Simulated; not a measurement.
## Single-point calculation of NbHClOF3

System: NbHClOF3, multiplicity 5.
Method: UKS SPW92/def2-TZVP.

Some settings of this run were made unusual or wrong on purpose. The geometry was changed on purpose from one at this level: PBE0-D4/def2-TZVP. Figures and captions count atoms from 1; the log counts them from 0 in places.

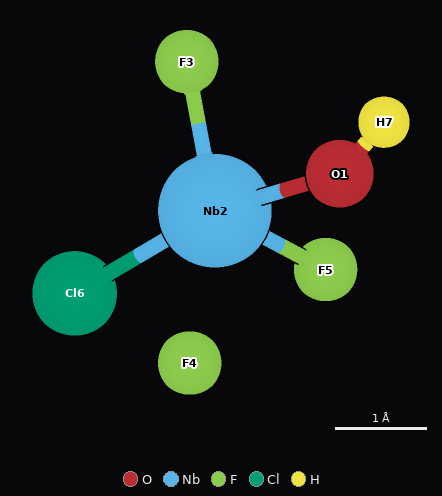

Fig. 1: The input geometry (ball-and-stick view, seen at a tilt; atoms are numbered from 1 in the order of the input). Sticks mark near contacts. Bond lengths as drawn: Cl–Nb 2.17 Å, F–Nb 1.68 to 1.86 Å, H–O 0.79 Å and Nb–O 1.93 Å.

Input file
```yaml
crystal:
  periodic: [false, false, false]
  atoms:
    - {symbol: O, position_ang: [0.378174, -1.428316, -0.790949]}
    - {symbol: Nb, position_ang: [0.010870, 0.115902, 0.308100]}
    - {symbol: F, position_ang: [1.237116, -0.416532, 1.332887]}
    - {symbol: F, position_ang: [-2.087213, -0.502203, -0.257346]}
    - {symbol: F, position_ang: [0.529816, 1.286411, -1.035843]}
    - {symbol: Cl, position_ang: [-0.868830, 1.812065, 1.327515]}
    - {symbol: H, position_ang: [0.936280, -1.956665, -0.979866]}
basis:
  gaussian: {orbitals: def2-TZVP}
magnetization: {spin_polarized: true, initial_magnetization: 4}
hamiltonian: {xc: {name: SPW92}}
output: {forces: true}
```

Run on 4 threads of AMD EPYC, 23 GiB of memory available, shared host.

Run as:
```bash
dft run in.yaml --threads 4 --pin off --events-out ev --progress --plain --max-ram 10444MiB
```

Log
```
Functional definition: SPW92
  name "SPW92"
  cite "Dirac, Proc. Camb. Phil. Soc. 26, 376 (1930) doi:10.1017/S0305004100016108"
  cite "Slater, Phys. Rev. 81, 385 (1951) doi:10.1103/PhysRev.81.385"
  cite "Perdew & Wang, Phys. Rev. B 45, 13244 (1992) doi:10.1103/PhysRevB.45.13244"
  exchange = slater_x
  correlation = pw_c
1237 factors; their error is unknown
mean field evaluation 1: about -24153.1898 eV, gradient 7.5e1 eV
mean field evaluation 2: about -23330.8386 eV, gradient 3.8e2 eV
mean field evaluation 4: about -24112.6853 eV, gradient 1.2e2 eV
mean field evaluation 8: about -24177.9887 eV, gradient 6.1e-1 eV
mean field evaluation 16: about -24177.9901 eV, gradient 9.0e-4 eV
mean field evaluation 32: about -24176.9910 eV, gradient 1.1e1 eV
mean field evaluation 64: about -24177.9774 eV, gradient 1.9e-1 eV
mean field evaluation 96: about -24177.1362 eV, gradient 4.8e0 eV
mean field evaluation 128: about -24177.7362 eV, gradient 4.2e0 eV
mean field evaluation 160: about -24176.6634 eV, gradient 1.5e1 eV
mean field evaluation 192: about -24177.9448 eV, gradient 2.3e-1 eV
mean field evaluation 224: about -24177.3729 eV, gradient 7.3e0 eV
mean field -24177.99201283 eV, -888.5248180398 hartree, gradient 3.2e-6 eV, S^2 6.003575; 16 other end points of the search recorded, 0 dependent functions left out
the calculation of the forces begins
reference -24177.99208435 eV, -888.5248206681 hartree; 35, 31 occupied and 172, 176 virtual orbitals, 1237 factors
Total energy: -24177.99208435 eV, -888.5248206681 hartree
Atom 0 at     0.378174    -1.428316    -0.790949 Å, force   -11.711209     8.500718     2.323313 eV/Å
Atom 1 at     0.010870     0.115902     0.308100 Å, force    -7.582409    -0.542494    -5.791982 eV/Å
Atom 2 at     1.237116    -0.416532     1.332887 Å, force     7.018962    -2.967572     5.879094 eV/Å
Atom 3 at    -2.087213    -0.502203    -0.257346 Å, force     1.527000     0.531268     0.605680 eV/Å
Atom 4 at     0.529816     1.286411    -1.035843 Å, force     0.546778     1.674829    -1.030905 eV/Å
Atom 5 at    -0.868830     1.812065     1.327515 Å, force    -2.272655     4.565522     2.402132 eV/Å
Atom 6 at     0.936280    -1.956665    -0.979866 Å, force    12.473533   -11.762272    -4.387331 eV/Å
Dipole moment:     0.344159    -0.253160     0.154573 e Å
```

Outcome

```csv
quantity,value
outcome,converged
total energy,−24177.9921 eV
⟨S²⟩,6.004
SCF solution under orbital rotations,stable
largest force (length of the vector),17.697 eV/Å
dipole moment,2.18 D
wall time,25 s (CPU time 87 s)
peak memory,0.66 GiB
```

A setting was made wrong on purpose: spin. The run converged all the same; its numbers are those of the faulty input and shouldn't be used.
